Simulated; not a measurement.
# LiNH (quartet): from Hartree-Fock to the top rungs at angle Li2–N1–H3 = 180.0°, 6-31G

How much of the correlation energy of LiNH (quartet) does each wave-function method recover here?

Method: 6-31G, core rule «outside noble gas», up to 2 orbitals frozen; program: unnamed code, Gaussian basis.

To be run: UHF; CCSD(T) on ROHF; CCSD(T) on UHF; BCCD(T) on ROHF; CISD as a restricted active space (open shells left free, so some higher excitations enter); CCSDT(Q) on ROHF; CCSDT(Q) on UHF; CCSDTQ on ROHF; CCSDTQ on UHF; CASSCF and MRCISD+Q, 5 electrons in 5 orbitals; CASSCF and NEVPT2, 5 electrons in 5 orbitals; Full CI.

24 further runs of the same task are left out: 14 for a known fault of the program, 5 that didn't finish, 5 set aside as unsound or not needed. Runs told in other sessions of the task aren't counted.

## Step 1: The geometry

The geometry derives from a PBE0/def2-TZVP stationary point (not a proven minimum). One angle is set to the value named; bond lengths are kept.

3 atoms, charge 0, spin multiplicity 4.

Atoms are counted from 1 here; the program's logs count them from 0.

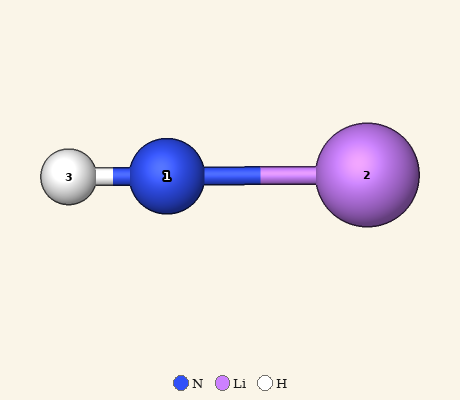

The geometry (nitrogen blue, lithium purple, hydrogen white); atoms are numbered from 1 in the order of the file.

In the tables R marks a restricted open-shell determinant and U an unrestricted one; 'pair' is the active space of 5 electrons in 5 orbitals; energies count from the table's Hartree-Fock row.

## Step 2: UHF

Input file in.yaml:

```yaml
crystal:
  periodic: [false, false, false]
  atoms:
    - {symbol: N, position_ang: [0.000000, 0.000000, 0.358200]}
    - {symbol: Li, position_ang: [0.000000, 0.000000, -1.751700]}
    - {symbol: H, position_ang: [0.000000, 0.000000, 1.393500]}
basis:
  gaussian: {orbitals: 6-31G}
magnetization: {spin_polarized: true, initial_magnetization: 3}
hamiltonian: {xc: hf}
output: {orbitals: {seedname: orbitals}}
```

The run is started by

```
$ dft run in.yaml --threads 1 --pin off --events-out ev --progress --plain --max-ram 2393MiB
```

The log of the run:

```text
Functional definition: HF
  name "HF"
  cite "Fock, Z. Phys. 61, 126 (1930) doi:10.1007/BF01340294"
  parent pbe
  exchange = exact_x
  correlation = 0
290 factors; integrals over basis functions are off by at most 3.2e-4 eV
mean field evaluation 1: about -1697.0482 eV, gradient 7.0e0 eV
mean field evaluation 2: about -1697.0571 eV, gradient 7.0e0 eV
mean field evaluation 4: about -1697.5482 eV, gradient 6.3e-1 eV
mean field evaluation 8: about -1697.5655 eV, gradient 2.0e-2 eV
mean field evaluation 16: about -1690.2363 eV, gradient 1.2e1 eV
mean field -1697.56553208 eV, -62.3843826526 hartree, gradient 1.7e-5 eV, S^2 3.764847; 0 other end points of the search recorded, 0 dependent functions left out
reference -1697.56553208 eV, -62.3843826526 hartree; 7, 4 occupied and 13, 16 virtual orbitals, 290 factors
Total energy: -1697.56553208 eV, -62.3843826526 hartree
```

Run time: 0.09 s. Hardware: 1 thread of AMD EPYC 9B45, shared host.

From the report: ⟨S²⟩ of the determinant 3.765 (pure quartet: 3.75).

## Step 3: CCSD(T) on ROHF

in.yaml: that of step 2 with these lines changed.

```diff
@@ -8,4 +8,3 @@
   gaussian: {orbitals: 6-31G}
-magnetization: {spin_polarized: true, initial_magnetization: 3}
-hamiltonian: {xc: hf}
-output: {orbitals: {seedname: orbitals}}
+magnetization: {spin_polarized: false, initial_magnetization: 3}
+correlation: {method: ccsd_t, electrons: outside_noble_gas}
```

The command is unchanged.

The log of the run, cut to the lines that bear on the results:

```text
Functional definition: HF
  name "HF"
  cite "Fock, Z. Phys. 61, 126 (1930) doi:10.1007/BF01340294"
  parent pbe
[...]
290 factors; integrals over basis functions are off by at most 3.2e-4 eV
[...]
mean field -1697.42375298 eV, -62.3791723670 hartree, gradient 1.0e-6 eV, S^2 3.750000; 2 other end points of the search recorded, 0 dependent functions left out
[...]
determinant -1697.42375298 eV, -62.3791723670 hartree, with singles and doubles -1699.49035157 eV, -62.4551184642 hartree
determinant -1695.77800047 eV, -62.3186920776 hartree, with singles and doubles -1697.85527329 eV, -62.3950304457 hartree
determinant -1695.05194162 eV, -62.2920099070 hartree, with singles and doubles -1697.21645444 eV, -62.3715542861 hartree
2 core orbitals not correlated: weight in the atoms' cores, before any rotation towards them, 1.000 or more for the frozen orbitals, at most 0.000 for the correlated occupied ones
reference -1697.42375298 eV, -62.3791723670 hartree; 5, 2 occupied and 13, 16 virtual orbitals, 290 factors
second order -1.58273398 eV of doubles, -0.07503036 eV of singles
cycle   1  -2.06653271 eV  change    6.6e-5 eV  update   3.6e-4
[...]
cycle   7  -2.06657730 eV  change   -1.6e-6 eV  update   8.8e-7
perturbative correction -0.01785735 eV, -0.0006562454 hartree
Total energy: -1699.50818763 eV, -62.4557739273 hartree
```

It took 0.24 s on 1 thread of AMD EPYC 9B45, shared host.

From the report: correlation -2.0844 eV; T1 0.020; largest double amplitude 0.04.

## Step 4: CCSD(T) on UHF

in.yaml: that of step 3 with these lines changed.

```diff
@@ -8,3 +8,3 @@
   gaussian: {orbitals: 6-31G}
-magnetization: {spin_polarized: false, initial_magnetization: 3}
+magnetization: {spin_polarized: true, initial_magnetization: 3}
 correlation: {method: ccsd_t, electrons: outside_noble_gas}
```

Launched as before.

The log of the run, cut to the lines that bear on the results:

```text
Functional definition: HF
  name "HF"
  cite "Fock, Z. Phys. 61, 126 (1930) doi:10.1007/BF01340294"
  parent pbe
[...]
290 factors; integrals over basis functions are off by at most 3.2e-4 eV
[...]
mean field -1697.56553208 eV, -62.3843826526 hartree, gradient 4.1e-6 eV, S^2 3.764847; 11 other end points of the search recorded, 0 dependent functions left out
determinant -1697.56553208 eV, -62.3843826526 hartree, with singles and doubles -1699.49134828 eV, -62.4551550928 hartree
determinant -1695.92640908 eV, -62.3241459937 hartree, with singles and doubles -1697.85643657 eV, -62.3950731957 hartree
determinant -1695.19916386 eV, -62.2974202247 hartree, with singles and doubles -1697.21732853 eV, -62.3715864082 hartree
determinant -1693.09907557 eV, -62.2202434033 hartree, with singles and doubles -1694.99043490 eV, -62.2897495769 hartree
determinant -1691.38670998 eV, -62.1573151285 hartree, with singles and doubles -1693.29734160 eV, -62.2275295456 hartree
determinant -1691.25744265 eV, -62.1525646418 hartree, with singles and doubles -1693.13945228 eV, -62.2217272202 hartree
2 core orbitals not correlated: weight in the atoms' cores, before any rotation towards them, 1.000 or more for the frozen orbitals, at most 0.000 for the correlated occupied ones
reference -1697.56553208 eV, -62.3843826526 hartree; 5, 2 occupied and 13, 16 virtual orbitals, 290 factors
second order -1.55396808 eV of doubles, -0.00000000 eV of singles
cycle   1  -1.92569571 eV  change    1.2e-4 eV  update   3.4e-4
[...]
cycle   7  -1.92562740 eV  change   -1.3e-6 eV  update   8.8e-7
perturbative correction -0.01785712 eV, -0.0006562371 hartree
Total energy: -1699.50901660 eV, -62.4558043915 hartree
```

It took 0.3 s on 1 thread of AMD EPYC 9B45, shared host.

From the report: ⟨S²⟩ of the determinant 3.765 (pure quartet: 3.75); correlation -1.9435 eV; T1 0.011; largest double amplitude 0.04.

## Step 5: BCCD(T) on ROHF

in.yaml: that of step 4 with these lines changed.

```diff
@@ -8,3 +8,3 @@
   gaussian: {orbitals: 6-31G}
-magnetization: {spin_polarized: true, initial_magnetization: 3}
-correlation: {method: ccsd_t, electrons: outside_noble_gas}
+magnetization: {spin_polarized: false, initial_magnetization: 3}
+correlation: {method: bccd_t, electrons: outside_noble_gas}
```

Same command.

The log of the run, cut to the lines that bear on the results:

```text
Functional definition: HF
  name "HF"
  cite "Fock, Z. Phys. 61, 126 (1930) doi:10.1007/BF01340294"
  parent pbe
[...]
290 factors; integrals over basis functions are off by at most 3.2e-4 eV
[...]
mean field -1697.42375298 eV, -62.3791723670 hartree, gradient 1.0e-6 eV, S^2 3.750000; 2 other end points of the search recorded, 0 dependent functions left out
[...]
determinant -1697.42375298 eV, -62.3791723670 hartree, with singles and doubles -1699.49035157 eV, -62.4551184642 hartree
determinant -1695.77800047 eV, -62.3186920776 hartree, with singles and doubles -1697.85527329 eV, -62.3950304457 hartree
determinant -1695.05194162 eV, -62.2920099070 hartree, with singles and doubles -1697.21645444 eV, -62.3715542861 hartree
2 core orbitals not correlated: weight in the atoms' cores, before any rotation towards them, 1.000 or more for the frozen orbitals, at most 0.000 for the correlated occupied ones
reference -1697.42375298 eV, -62.3791723670 hartree; 5, 2 occupied and 13, 16 virtual orbitals, 290 factors
second order -1.58273398 eV of doubles, -0.07503036 eV of singles
cycle   1  -2.06605252 eV  change    5.5e-4 eV  update   3.5e-3
[...]
cycle   7  -2.06415227 eV  change    1.1e-6 eV  update   6.2e-6
perturbative correction -0.01987028 eV, -0.0007302194 hartree
Total energy: -1699.50777554 eV, -62.4557587832 hartree
```

Run time: 0.33 s. Hardware: 1 thread of AMD EPYC 9B45, shared host.

From the report: correlation -2.0840 eV; largest double amplitude 0.04.

## Step 6: CISD as a restricted active space (open shells left free, so some higher excitations enter)

in.yaml: that of step 5 with these lines changed.

```diff
@@ -9,2 +9,2 @@
 magnetization: {spin_polarized: false, initial_magnetization: 3}
-correlation: {method: bccd_t, electrons: outside_noble_gas}
+correlation: {active_space: {ras: {orbitals: [2, 3, 13], electrons: 7, max_holes: 2, max_particles: 2}, fixed_orbitals: true}}
```

The command is unchanged.

The log of the run:

```text
Functional definition: HF
  name "HF"
  cite "Fock, Z. Phys. 61, 126 (1930) doi:10.1007/BF01340294"
  parent pbe
  exchange = exact_x
  correlation = 0
290 factors; integrals over basis functions are off by at most 3.2e-4 eV
mean field evaluation 1: about -1696.9219 eV, gradient 9.2e0 eV
mean field evaluation 2: about -1696.9300 eV, gradient 9.2e0 eV
mean field evaluation 4: about -1697.4136 eV, gradient 9.4e-1 eV
mean field evaluation 8: about -1697.4238 eV, gradient 4.6e-3 eV
mean field -1697.42375298 eV, -62.3791723670 hartree, gradient 1.0e-6 eV, S^2 3.750000; 0 other end points of the search recorded, 0 dependent functions left out
reference -1697.42375298 eV, -62.3791723670 hartree; 7, 4 occupied and 13, 16 virtual orbitals, 290 factors
state -1699.45031681 eV, -62.4536472141 hartree
Total energy: -1699.45031681 eV, -62.4536472141 hartree
```

It took 0.3 s on 1 thread of AMD EPYC 9B45, shared host.

From the report: 2,664 determinants.

## Step 7: CCSDT(Q) on ROHF

in.yaml: that of step 6 with these lines changed.

```diff
@@ -9,2 +9,2 @@
 magnetization: {spin_polarized: false, initial_magnetization: 3}
-correlation: {active_space: {ras: {orbitals: [2, 3, 13], electrons: 7, max_holes: 2, max_particles: 2}, fixed_orbitals: true}}
+correlation: {method: ccsdt_q, electrons: outside_noble_gas}
```

Same command.

The log of the run, cut to the lines that bear on the results:

```text
Functional definition: HF
  name "HF"
  cite "Fock, Z. Phys. 61, 126 (1930) doi:10.1007/BF01340294"
  parent pbe
[...]
434 factors; integrals over basis functions are off by at most 1.6e-7 eV
[...]
mean field -1697.42375193 eV, -62.3791723283 hartree, gradient 1.1e-6 eV, S^2 3.750000; 2 other end points of the search recorded, 0 dependent functions left out
[...]
determinant -1697.42375193 eV, -62.3791723283 hartree, with singles and doubles -1699.49034994 eV, -62.4551184042 hartree
determinant -1695.77804027 eV, -62.3186935404 hartree, with singles and doubles -1697.85530968 eV, -62.3950317832 hartree
determinant -1695.05208757 eV, -62.2920152706 hartree, with singles and doubles -1697.21659090 eV, -62.3715593010 hartree
2 core orbitals not correlated: weight in the atoms' cores, before any rotation towards them, 1.000 or more for the frozen orbitals, at most 0.000 for the correlated occupied ones
reference -1697.42375193 eV, -62.3791723283 hartree; 5, 2 occupied and 13, 16 virtual orbitals, 434 factors
second order -1.58275203 eV of doubles, -0.07502929 eV of singles
cycle   1  -1.93073968 eV  change   -2.7e-1 eV  update   4.1e-2
[...]
cycle  15  -2.08929594 eV  change    3.2e-7 eV  update   4.4e-7
perturbative correction -0.00215154 eV, -0.0000790676 hartree
Total energy: -1699.51519941 eV, -62.4560316054 hartree
```

Run time: 1.1 s. Hardware: 1 thread of AMD EPYC 9B45, shared host.

From the report: correlation -2.0914 eV; T1 0.021; largest double amplitude 0.04.

## Step 8: CCSDT(Q) on UHF

in.yaml: that of step 7 with these lines changed.

```diff
@@ -8,3 +8,3 @@
   gaussian: {orbitals: 6-31G}
-magnetization: {spin_polarized: false, initial_magnetization: 3}
+magnetization: {spin_polarized: true, initial_magnetization: 3}
 correlation: {method: ccsdt_q, electrons: outside_noble_gas}
```

Launched as before.

The log of the run, cut to the lines that bear on the results:

```text
Functional definition: HF
  name "HF"
  cite "Fock, Z. Phys. 61, 126 (1930) doi:10.1007/BF01340294"
  parent pbe
[...]
434 factors; integrals over basis functions are off by at most 1.6e-7 eV
[...]
mean field -1697.56552827 eV, -62.3843825127 hartree, gradient 4.1e-6 eV, S^2 3.764847; 11 other end points of the search recorded, 0 dependent functions left out
determinant -1697.56552827 eV, -62.3843825127 hartree, with singles and doubles -1699.49134660 eV, -62.4551550309 hartree
determinant -1695.92644499 eV, -62.3241473131 hartree, with singles and doubles -1697.85647306 eV, -62.3950745363 hartree
determinant -1695.19930494 eV, -62.2974254093 hartree, with singles and doubles -1697.21746476 eV, -62.3715914145 hartree
determinant -1693.09909586 eV, -62.2202441489 hartree, with singles and doubles -1694.99046291 eV, -62.2897506062 hartree
determinant -1691.38677086 eV, -62.1573173660 hartree, with singles and doubles -1693.29740983 eV, -62.2275320530 hartree
determinant -1691.25750731 eV, -62.1525670181 hartree, with singles and doubles -1693.13952383 eV, -62.2217298497 hartree
2 core orbitals not correlated: weight in the atoms' cores, before any rotation towards them, 1.000 or more for the frozen orbitals, at most 0.000 for the correlated occupied ones
reference -1697.56552827 eV, -62.3843825127 hartree; 5, 2 occupied and 13, 16 virtual orbitals, 434 factors
second order -1.55398565 eV of doubles, -0.00000000 eV of singles
cycle   1  -1.79636416 eV  change   -2.4e-1 eV  update   3.8e-2
[...]
cycle  15  -1.94851217 eV  change    4.4e-7 eV  update   4.6e-7
perturbative correction -0.00218107 eV, -0.0000801529 hartree
Total energy: -1699.51622151 eV, -62.4560691669 hartree
```

It took 1.2 s on 1 thread of AMD EPYC 9B45, shared host.

From the report: ⟨S²⟩ of the determinant 3.765 (pure quartet: 3.75); correlation -1.9507 eV; T1 0.012; largest double amplitude 0.04.

(Continued in part 2 of 2.)
